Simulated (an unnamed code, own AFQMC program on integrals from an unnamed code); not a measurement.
# B2H (doublet): AFQMC on the coupled-cluster ladder at angle B2–B1–H3 = 105.6°, 6-31G

How near does AFQMC come to the top of the ladder for B2H (doublet)?

Program: unnamed code, Gaussian basis, and an in-house AFQMC program on its integrals; all values are calculated. Level of theory: 6-31G, frozen cores. These are calculated values, not measurements.

To be run: Full CI; PBE (unrestricted); r2SCAN (unrestricted); PBE0 (unrestricted); B3LYP (unrestricted); wB97M-V (unrestricted); B2PLYP (unrestricted); CCSD(T) on UHF; Full CI; Full CI (quartet); CCSDT(Q) on UHF; CCSDTQ on UHF; Phaseless AFQMC, CISD trial on UHF.

9 further runs of the same task are left out: 9 that didn't finish.

### 1 What is computed

The geometry derives from a PBE0/def2-TZVP stationary point (not a proven minimum). One angle is set to the value named; bond lengths are kept.

3 atoms, charge 0, spin multiplicity 2.

Atoms are counted from 1 here; the program's logs count them from 0.

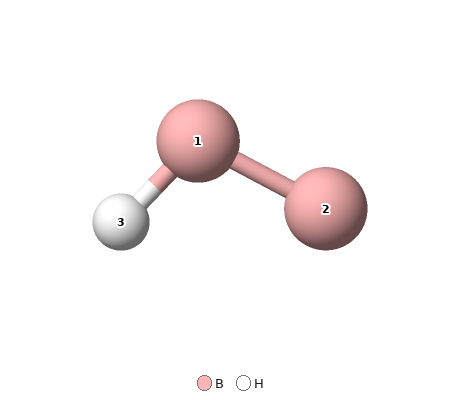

The structure; boron pink, hydrogen white; atoms are numbered from 1 in the order of the file.

### 2 Full CI

Contents of in.yaml:

```yaml
crystal:
  periodic: [false, false, false]
  atoms:
    - {symbol: B, position_ang: [-0.471520, 0.000000, 0.537659]}
    - {symbol: B, position_ang: [0.449110, 0.000000, -0.675227]}
    - {symbol: H, position_ang: [0.240362, 0.000000, 1.475528]}
basis:
  gaussian: {orbitals: 6-31G}
magnetization: {spin_polarized: false, initial_magnetization: 1}
correlation: {method: fci, electrons: outside_noble_gas}
```

Command:

```
dft run in.yaml --threads 1 --pin off --events-out ev --progress --plain --max-ram 16896MiB --backend cuda --devices 0, --max-vram 18GiB
```

The log of the run:

```text
Functional definition: HF
  name "HF"
  cite "Fock, Z. Phys. 61, 126 (1930) doi:10.1007/BF01340294"
  parent pbe
  exchange = exact_x
  correlation = 0
454 factors; integrals over basis functions are off by at most 1.7e-7 eV
mean field evaluation 1: about -1350.4306 eV, gradient 1.0e1 eV
mean field evaluation 2: about -1350.4331 eV, gradient 1.0e1 eV
mean field evaluation 4: about -1351.2827 eV, gradient 2.3e0 eV
mean field evaluation 8: about -1351.4071 eV, gradient 1.8e-1 eV
mean field evaluation 16: about -1351.4129 eV, gradient 2.4e-1 eV
mean field evaluation 32: about -1351.3851 eV, gradient 1.5e0 eV
mean field evaluation 64: about -1350.9881 eV, gradient 4.7e-4 eV
mean field evaluation 96: about -1350.9881 eV, gradient 1.0e-1 eV
mean field evaluation 128: about -1351.5382 eV, gradient 5.8e-1 eV
mean field evaluation 160: about -1350.7846 eV, gradient 6.0e0 eV
mean field evaluation 192: about -1351.3246 eV, gradient 2.2e0 eV
mean field evaluation 224: about -1351.4088 eV, gradient 1.6e-5 eV
mean field -1351.54023458 eV, -49.6681875141 hartree, gradient 6.8e-6 eV, S^2 0.750000; 17 other end points of the search recorded, 0 dependent functions left out
mean field evaluation 256: about -1351.4515 eV, gradient 4.2e-3 eV
determinant -1351.53530828 eV, -49.6680064757 hartree, with singles and doubles -1354.67682916 eV, -49.7834552388 hartree
determinant -1351.43886181 eV, -49.6644621332 hartree, with singles and doubles -1354.78617705 eV, -49.7874736997 hartree
determinant -1351.40880953 eV, -49.6633577325 hartree, with singles and doubles -1355.31946714 eV, -49.8070717488 hartree
determinant -1350.98811828 eV, -49.6478976141 hartree, with singles and doubles -1354.25376754 eV, -49.7679080111 hartree
determinant -1351.43886181 eV, -49.6644621332 hartree, with singles and doubles -1354.79073799 eV, -49.7876413108 hartree
determinant -1351.40880953 eV, -49.6633577325 hartree, with singles and doubles -1355.31515630 eV, -49.8069133285 hartree
unrestricted determinant -1353.10508051 eV, -49.7256945412 hartree, S^2 1.7017
2 core orbitals not correlated: weight in the atoms' cores, before any rotation towards them, 1.000 or more for the frozen orbitals, at most 0.000 for the correlated occupied ones
reference -1351.53530828 eV, -49.6680064757 hartree; 4, 3 occupied and 14, 15 virtual orbitals, 454 factors
state -1355.63982037 eV, -49.8188445128 hartree
2 core orbitals not correlated: weight in the atoms' cores, before any rotation towards them, 1.000 or more for the frozen orbitals, at most 0.000 for the correlated occupied ones
state -1355.64091213 eV, -49.8188846342 hartree
Total energy: -1355.64091213 eV, -49.8188846342 hartree
```

It took 24 s on 1 × NVIDIA H100 80GB HBM3 with 1 thread of AMD EPYC 7R13 (Zen 3), shared host; peak host memory 1.4 GiB.

From the report: 1,247,040 determinants, symmetry A''.

### 3 PBE (unrestricted)

Edit in.yaml of step 2 so:

```diff
@@ -8,3 +8,4 @@
   gaussian: {orbitals: 6-31G}
-magnetization: {spin_polarized: false, initial_magnetization: 1}
-correlation: {method: fci, electrons: outside_noble_gas}
+magnetization: {spin_polarized: true, initial_magnetization: 1}
+hamiltonian: {xc: {name: PBE}}
+output: {orbitals: {seedname: orbitals}}
```

Command:

```
dft run in.yaml --threads 1 --pin off --events-out ev --progress --plain --max-ram 5632MiB --backend cpu
```

The log of the run:

```text
Functional definition: PBE
  name "PBE"
  cite "Perdew, Burke & Ernzerhof, Phys. Rev. Lett. 77, 3865 (1996) doi:10.1103/PhysRevLett.77.3865"
  parent pbe
  parameter kappa = 0.804
  parameter beta = 0.06672455060314922
  exchange = pbe_x(kappa = kappa, mu = beta*pi^2/3)
  correlation = pbe_c(beta = beta)
284 factors; integrals over basis functions are off by at most 2.5e-4 eV
mean field evaluation 1: about -1356.6000 eV, gradient 1.7e1 eV
mean field evaluation 2: about -1343.7051 eV, gradient 3.9e1 eV
mean field evaluation 4: about -1358.2821 eV, gradient 7.8e0 eV
mean field evaluation 8: about -1358.9311 eV, gradient 1.2e-1 eV
mean field evaluation 16: about -1359.2422 eV, gradient 5.1e-2 eV
mean field evaluation 32: about -1359.2423 eV, gradient 1.2e-2 eV
mean field evaluation 64: about -1359.2423 eV, gradient 4.6e-2 eV
mean field evaluation 96: about -1358.5139 eV, gradient 7.3e-1 eV
mean field evaluation 128: about -1358.1285 eV, gradient 3.1e0 eV
mean field -1359.25667569 eV, -49.9517614945 hartree, gradient 4.7e-6 eV, S^2 1.483722; 15 other end points of the search recorded, 0 dependent functions left out
reference -1359.25670267 eV, -49.9517624858 hartree; 6, 5 occupied and 14, 15 virtual orbitals, 284 factors
Total energy: -1359.25670267 eV, -49.9517624858 hartree
```

It took 1.5 s on 1 thread of AMD EPYC 7R13 (Zen 3), shared host; peak memory 1.4 GiB.

From the report: ⟨S²⟩ of the determinant 1.484 (pure doublet: 0.75). The determinant is far from a pure spin state, so its energy mixes those of several spin states (harmless only where they are near-degenerate, as at dissociation).

### 4 r2SCAN (unrestricted)

Edit in.yaml of step 3 so:

```diff
@@ -9,3 +9,2 @@
 magnetization: {spin_polarized: true, initial_magnetization: 1}
-hamiltonian: {xc: {name: PBE}}
-output: {orbitals: {seedname: orbitals}}
+hamiltonian: {xc: {name: r2SCAN}}
```

The command is unchanged.

The log of the run:

```text
Functional definition: r2SCAN
  name "r2SCAN"
  cite "Furness, Kaplan, Ning, Perdew & Sun, J. Phys. Chem. Lett. 11, 8208 (2020) doi:10.1021/acs.jpclett.0c02405"
  cite "Furness, Kaplan, Ning, Perdew & Sun, J. Phys. Chem. Lett. 11, 9248 (2020) doi:10.1021/acs.jpclett.0c03077"
  parent r2scan
  parameter k0 = 0.174
  parameter k1 = 0.065
  parameter a1 = 4.9479
  exchange = r2scan_x(k0 = k0, k1 = k1, a1 = a1)
  correlation = r2scan_c
284 factors; integrals over basis functions are off by at most 2.5e-4 eV
mean field evaluation 1: about -1358.3970 eV, gradient 1.4e1 eV
mean field evaluation 2: about -1349.8233 eV, gradient 3.1e1 eV
mean field evaluation 4: about -1359.9585 eV, gradient 3.9e0 eV
mean field evaluation 8: about -1360.1152 eV, gradient 8.6e-2 eV
mean field evaluation 16: about -1360.7719 eV, gradient 1.4e-5 eV
mean field evaluation 32: about -1360.7719 eV, gradient 5.0e-4 eV
mean field evaluation 64: about -1360.7356 eV, gradient 3.9e-5 eV
mean field -1360.77191763 eV, -50.0074456086 hartree, gradient 1.4e-5 eV, S^2 1.589014; 8 other end points of the search recorded, 0 dependent functions left out
reference -1360.77192443 eV, -50.0074458584 hartree; 6, 5 occupied and 14, 15 virtual orbitals, 284 factors
Total energy: -1360.77192443 eV, -50.0074458584 hartree
```

Wall time 2 s (1 thread of AMD EPYC 7R13 (Zen 3), shared host); peak memory 1.4 GiB.

From the report: ⟨S²⟩ of the determinant 1.589 (pure doublet: 0.75). The determinant is far from a pure spin state, so its energy mixes those of several spin states (harmless only where they are near-degenerate, as at dissociation).

### 5 PBE0 (unrestricted)

Edit in.yaml of step 4 so:

```diff
@@ -9,2 +9,3 @@
 magnetization: {spin_polarized: true, initial_magnetization: 1}
-hamiltonian: {xc: {name: r2SCAN}}
+hamiltonian: {xc: {name: PBE0}}
+output: {orbitals: {seedname: orbitals}}
```

The command is unchanged.

The log of the run:

```text
Functional definition: PBE0
  name "PBE0"
  cite "Adamo & Barone, J. Chem. Phys. 110, 6158 (1999) doi:10.1063/1.478522"
  cite "Perdew, Burke & Ernzerhof, Phys. Rev. Lett. 77, 3865 (1996) doi:10.1103/PhysRevLett.77.3865"
  parent pbe
  parameter a = 0.25
  parameter kappa = 0.804
  parameter beta = 0.06672455060314922
  exchange = (1 - a)*pbe_x(kappa = kappa, mu = beta*pi^2/3) + a*exact_x
  correlation = pbe_c(beta = beta)
284 factors; integrals over basis functions are off by at most 2.5e-4 eV
mean field evaluation 1: about -1358.0965 eV, gradient 1.0e1 eV
mean field evaluation 2: about -1354.9375 eV, gradient 2.1e1 eV
mean field evaluation 4: about -1358.9848 eV, gradient 6.5e-1 eV
mean field evaluation 8: about -1358.9855 eV, gradient 3.7e-2 eV
mean field evaluation 16: about -1359.5386 eV, gradient 1.3e-2 eV
mean field evaluation 32: about -1359.5383 eV, gradient 8.6e-2 eV
mean field evaluation 64: about -1359.5306 eV, gradient 2.5e-1 eV
mean field -1359.53862743 eV, -49.9621230297 hartree, gradient 1.9e-5 eV, S^2 1.575643; 8 other end points of the search recorded, 0 dependent functions left out
reference -1359.53864745 eV, -49.9621237654 hartree; 6, 5 occupied and 14, 15 virtual orbitals, 284 factors
Total energy: -1359.53864745 eV, -49.9621237654 hartree
```

Run time: 1.1 s. Hardware: 1 thread of AMD EPYC 7R13 (Zen 3), shared host; peak memory 1.4 GiB.

From the report: ⟨S²⟩ of the determinant 1.576 (pure doublet: 0.75). The determinant is far from a pure spin state, so its energy mixes those of several spin states (harmless only where they are near-degenerate, as at dissociation).

### 6 B3LYP (unrestricted)

Edit in.yaml of step 5 so:

```diff
@@ -9,3 +9,2 @@
 magnetization: {spin_polarized: true, initial_magnetization: 1}
-hamiltonian: {xc: {name: PBE0}}
-output: {orbitals: {seedname: orbitals}}
+hamiltonian: {xc: {name: B3LYP}}
```

Same command.

The log of the run:

```text
Functional definition: B3LYP
  name "B3LYP"
  cite "Stephens, Devlin, Chabalowski & Frisch, J. Phys. Chem. 98, 11623 (1994) doi:10.1021/j100096a001"
  cite "Becke, Phys. Rev. A 38, 3098 (1988) doi:10.1103/PhysRevA.38.3098"
  cite "Lee, Yang & Parr, Phys. Rev. B 37, 785 (1988) doi:10.1103/PhysRevB.37.785"
  cite "Vosko, Wilk & Nusair, Can. J. Phys. 58, 1200 (1980) doi:10.1139/p80-159"
  parameter a0 = 0.2
  parameter ax = 0.72
  parameter ac = 0.81
  exchange = (1 - a0 - ax)*slater_x + ax*b88_x + a0*exact_x
  correlation = (1 - ac)*vwn_rpa_c + ac*lyp_c
284 factors; integrals over basis functions are off by at most 2.5e-4 eV
mean field evaluation 1: about -1360.3182 eV, gradient 1.1e1 eV
mean field evaluation 2: about -1356.3082 eV, gradient 2.3e1 eV
mean field evaluation 4: about -1361.3687 eV, gradient 1.0e0 eV
mean field evaluation 8: about -1361.3766 eV, gradient 1.4e-1 eV
mean field evaluation 16: about -1361.7794 eV, gradient 2.0e-3 eV
mean field evaluation 32: about -1361.7793 eV, gradient 3.8e-2 eV
mean field evaluation 64: about -1361.7643 eV, gradient 7.6e-5 eV
mean field -1361.77935962 eV, -50.0444684187 hartree, gradient 9.2e-6 eV, S^2 1.528880; 8 other end points of the search recorded, 0 dependent functions left out
reference -1361.77954486 eV, -50.0444752264 hartree; 6, 5 occupied and 14, 15 virtual orbitals, 284 factors
Total energy: -1361.77954486 eV, -50.0444752264 hartree
```

Wall time 1.1 s (1 thread of AMD EPYC 7R13 (Zen 3), shared host); peak memory 1.4 GiB.

From the report: ⟨S²⟩ of the determinant 1.529 (pure doublet: 0.75). The determinant is far from a pure spin state, so its energy mixes those of several spin states (harmless only where they are near-degenerate, as at dissociation).

### 7 wB97M-V (unrestricted)

Edit in.yaml of step 6 so:

```diff
@@ -9,2 +9,3 @@
 magnetization: {spin_polarized: true, initial_magnetization: 1}
-hamiltonian: {xc: {name: B3LYP}}
+hamiltonian: {xc: {name: wB97M-V}}
+output: {orbitals: {seedname: orbitals}}
```

Launched as before.

The log of the run:

```text
Functional definition: wB97M-V
  name "wB97M-V"
  cite "Mardirossian & Head-Gordon, J. Chem. Phys. 144, 214110 (2016) doi:10.1063/1.4952647"
  cite "Becke, J. Chem. Phys. 107, 8554 (1997) doi:10.1063/1.475007"
  cite "Vydrov & Van Voorhis, J. Chem. Phys. 133, 244103 (2010) doi:10.1063/1.3521275"
  # Of w^i u^j: cxij and so on, Table III.
  parameter omega = 0.3/bohr
  parameter cx = 0.15
  parameter cx01 = 1.007
  parameter cx10 = 0.259
  parameter css00 = 0.443
  parameter css04 = -1.437
  parameter css10 = -4.535
  parameter css20 = -3.390
  parameter css43 = 4.278
  parameter cos00 = 1.000
  parameter cos10 = 1.358
  parameter cos20 = 2.924
  parameter cos21 = -8.812
  parameter cos60 = -1.390
  parameter cos61 = 9.142
  parameter b = 6.0
  parameter c = 0.01
  gx(w, u) = 1 - cx + cx01*u + cx10*w
  gss(w, u) = css00 + css04*u^4 + css10*w + css20*w^2 + css43*w^4*u^3
  gos(w, u) = cos00 + cos10*w + (cos20 + cos21*u)*w^2 + (cos60 + cos61*u)*w^6
  exchange = spin_sum(e_x_unif_sr(omega)*gx(b97_w, b97_u_x)) + cx*exact_x_sr(omega) + exact_x_lr(omega)
  correlation = spin_sum(e_c_pw_mod_same_spin*gss(b97_w, b97_u_same))
      + integral(e_c_pw_mod_opposite_spin*gos(b97_w_opposite, b97_u_opposite)) + vv10(b, c)
284 factors; integrals over basis functions are off by at most 2.5e-4 eV
91 factors; integrals over basis functions are off by at most 4.9e-6 eV
mean field evaluation 1: about -1359.5616 eV, gradient 7.0e0 eV
mean field evaluation 2: about -1359.6924 eV, gradient 7.5e0 eV
mean field evaluation 4: about -1360.1445 eV, gradient 2.8e-1 eV
mean field evaluation 8: about -1360.1462 eV, gradient 1.1e-1 eV
mean field evaluation 16: about -1360.4674 eV, gradient 9.3e-4 eV
mean field evaluation 32: about -1360.4655 eV, gradient 3.6e-2 eV
mean field evaluation 64: about -1360.4656 eV, gradient 5.1e-6 eV
mean field -1360.46738780 eV, -49.9962543439 hartree, gradient 2.6e-5 eV, S^2 1.477325; 8 other end points of the search recorded, 0 dependent functions left out
reference -1360.46741224 eV, -49.9962552420 hartree; 6, 5 occupied and 14, 15 virtual orbitals, 284 factors
Total energy: -1360.46741224 eV, -49.9962552420 hartree
```

Run time: 3.4 s. Hardware: 1 thread of AMD EPYC 7R13 (Zen 3), shared host; peak memory 1.4 GiB.

From the report: ⟨S²⟩ of the determinant 1.477 (pure doublet: 0.75). The determinant is far from a pure spin state, so its energy mixes those of several spin states (harmless only where they are near-degenerate, as at dissociation).

### 8 B2PLYP (unrestricted)

Edit in.yaml of step 7 so:

```diff
@@ -9,3 +9,3 @@
 magnetization: {spin_polarized: true, initial_magnetization: 1}
-hamiltonian: {xc: {name: wB97M-V}}
-output: {orbitals: {seedname: orbitals}}
+hamiltonian: {xc: {name: B2PLYP}}
+correlation: {electrons: outside_noble_gas}
```

Launched as before.

The log of the run:

```text
Functional definition: B2PLYP
  name "B2PLYP"
  cite "Grimme, J. Chem. Phys. 124, 034108 (2006) doi:10.1063/1.2148954"
  cite "Becke, Phys. Rev. A 38, 3098 (1988) doi:10.1103/PhysRevA.38.3098"
  cite "Lee, Yang & Parr, Phys. Rev. B 37, 785 (1988) doi:10.1103/PhysRevB.37.785"
  parameter a = 0.53
  parameter c = 0.27
  exchange = (1 - a)*b88_x + a*exact_x
  correlation = (1 - c)*lyp_c + c*(mp2_os + mp2_ss)
284 factors; integrals over basis functions are off by at most 2.5e-4 eV
mean field evaluation 1: about -1357.2407 eV, gradient 7.7e0 eV
mean field evaluation 2: about -1357.2410 eV, gradient 7.7e0 eV
mean field evaluation 4: about -1357.8643 eV, gradient 7.2e-1 eV
mean field evaluation 8: about -1357.8840 eV, gradient 8.5e-2 eV
mean field evaluation 16: about -1358.6492 eV, gradient 1.5e-1 eV
mean field evaluation 32: about -1358.7125 eV, gradient 9.8e-3 eV
mean field evaluation 64: about -1358.1752 eV, gradient 2.5e-1 eV
mean field evaluation 96: about -1358.1781 eV, gradient 1.0e-2 eV
mean field -1358.71255246 eV, -49.9317653346 hartree, gradient 6.6e-6 eV, S^2 1.630403; 9 other end points of the search recorded, 0 dependent functions left out
2 core orbitals not correlated: weight in the atoms' cores, before any rotation towards them, 1.000 or more for the frozen orbitals, at most 0.000 for the correlated occupied ones
reference -1358.71266772 eV, -49.9317695701 hartree; 4, 3 occupied and 14, 15 virtual orbitals, 284 factors
second order -2.39953354 eV of doubles, -0.00000000 eV of singles
Total energy: -1359.36054177 eV, -49.9555785025 hartree
```

It took 1.3 s on 1 thread of AMD EPYC 7R13 (Zen 3), shared host; peak memory 1.4 GiB.

From the report: ⟨S²⟩ of the determinant 1.630 (pure doublet: 0.75). The determinant is far from a pure spin state, so its energy mixes those of several spin states (harmless only where they are near-degenerate, as at dissociation).

### 9 CCSD(T) on UHF

Edit in.yaml of step 8 so:

```diff
@@ -9,3 +9,2 @@
 magnetization: {spin_polarized: true, initial_magnetization: 1}
-hamiltonian: {xc: {name: B2PLYP}}
-correlation: {electrons: outside_noble_gas}
+correlation: {method: ccsd_t, electrons: outside_noble_gas, hamiltonian_folder: ham}
```

Command:

```
dft run in.yaml --threads 1 --pin off --events-out ev --progress --plain --max-ram 16896MiB --backend cuda --devices 0, --max-vram 18GiB
```

The log of the run:

```text
Functional definition: HF
  name "HF"
  cite "Fock, Z. Phys. 61, 126 (1930) doi:10.1007/BF01340294"
  parent pbe
  exchange = exact_x
  correlation = 0
284 factors; integrals over basis functions are off by at most 2.5e-4 eV
mean field evaluation 1: about -1350.4402 eV, gradient 7.6e0 eV
mean field evaluation 2: about -1350.4431 eV, gradient 7.7e0 eV
mean field evaluation 4: about -1351.3175 eV, gradient 1.6e0 eV
mean field evaluation 8: about -1351.4249 eV, gradient 5.0e-1 eV
mean field evaluation 16: about -1351.4504 eV, gradient 5.7e-2 eV
mean field evaluation 32: about -1353.1007 eV, gradient 3.2e-1 eV
mean field evaluation 64: about -1352.8781 eV, gradient 8.3e-2 eV
mean field evaluation 96: about -1351.4515 eV, gradient 3.0e-4 eV
mean field evaluation 128: about -1351.2585 eV, gradient 2.9e-6 eV
mean field evaluation 160: about -1351.2624 eV, gradient 2.4e-1 eV
mean field evaluation 192: about -1352.2729 eV, gradient 1.8e0 eV
mean field evaluation 224: about -1351.2310 eV, gradient 4.6e-1 eV
mean field evaluation 256: about -1352.8473 eV, gradient 6.6e-1 eV
mean field evaluation 288: about -1351.9377 eV, gradient 1.0e0 eV
mean field evaluation 320: about -1351.4818 eV, gradient 5.3e-1 eV
mean field evaluation 352: about -1351.4488 eV, gradient 4.1e-2 eV
mean field evaluation 384: about -1351.4498 eV, gradient 4.8e-2 eV
mean field evaluation 416: about -1351.2574 eV, gradient 1.7e-1 eV
mean field evaluation 448: about -1351.4465 eV, gradient 8.6e-2 eV
mean field evaluation 480: about -1351.4511 eV, gradient 6.1e-2 eV
mean field evaluation 512: about -1351.4513 eV, gradient 7.3e-2 eV
mean field evaluation 544: about -1350.3265 eV, gradient 7.9e-1 eV
mean field evaluation 576: about -1351.8646 eV, gradient 1.3e0 eV
mean field evaluation 608: about -1350.9412 eV, gradient 4.2e0 eV
mean field evaluation 640: about -1351.4442 eV, gradient 2.6e-1 eV
mean field evaluation 672: about -1351.4502 eV, gradient 4.7e-2 eV
mean field evaluation 704: about -1351.4515 eV, gradient 3.7e-3 eV
mean field -1353.10504666 eV, -49.7256932973 hartree, gradient 2.1e-6 eV, S^2 1.701704; 21 other end points of the search recorded, 0 dependent functions left out
determinant -1353.10504666 eV, -49.7256932973 hartree, with singles and doubles -1355.48432653 eV, -49.8131302199 hartree
determinant -1352.87804515 eV, -49.7173511455 hartree, with singles and doubles -1355.45260457 eV, -49.8119644590 hartree
determinant -1352.33886645 eV, -49.6975366939 hartree, with singles and doubles -1355.04089012 eV, -49.7968342323 hartree
determinant -1352.05783634 eV, -49.6872090279 hartree, with singles and doubles -1354.74308155 eV, -49.7858899690 hartree
determinant -1351.98930199 eV, -49.6846904368 hartree, with singles and doubles -1354.64935944 eV, -49.7824457449 hartree
determinant -1351.51417436 eV, -49.6672298186 hartree, with singles and doubles -1354.78570590 eV, -49.7874563852 hartree
determinant -1351.45150742 eV, -49.6649268510 hartree, with singles and doubles -1355.32805288 eV, -49.8073872690 hartree
determinant -1351.25854128 eV, -49.6578354759 hartree, with singles and doubles -1354.23181134 eV, -49.7671011355 hartree
determinant -1350.34245334 eV, -49.6241698651 hartree, with singles and doubles -1352.97475920 eV, -49.7209053213 hartree
determinant -1353.10504666 eV, -49.7256932973 hartree, with singles and doubles -1355.50415351 eV, -49.8138588479 hartree
determinant -1352.87804515 eV, -49.7173511455 hartree, with singles and doubles -1355.48857291 eV, -49.8132862712 hartree
determinant -1352.33886645 eV, -49.6975366939 hartree, with singles and doubles -1355.22586888 eV, -49.8036320763 hartree
determinant -1351.45150742 eV, -49.6649268510 hartree, with singles and doubles -1355.31443639 eV, -49.8068868721 hartree
2 core orbitals not correlated: weight in the atoms' cores, before any rotation towards them, 1.000 or more for the frozen orbitals, at most 0.000 for the correlated occupied ones
reference -1351.45150742 eV, -49.6649268510 hartree; 4, 3 occupied and 14, 15 virtual orbitals, 284 factors
second order -2.61285436 eV of doubles, -0.00000000 eV of singles
cycle   1  -3.86292824 eV  change    7.3e-7 eV  update   4.6e-6
perturbative correction -0.30173553 eV, -0.0110885764 hartree
Total energy: -1355.61617119 eV, -49.8179754217 hartree
```

It took 26 s on 1 × NVIDIA H100 80GB HBM3 with 1 thread of AMD EPYC 7R13 (Zen 3), shared host; peak host memory 1.4 GiB.

From the report: ⟨S²⟩ of the determinant 0.842 (pure doublet: 0.75); correlation -4.1647 eV; T1 0.106; largest double amplitude 0.32.

This run also writes the integrals to the folder ham.

[end of part 1 of 2]
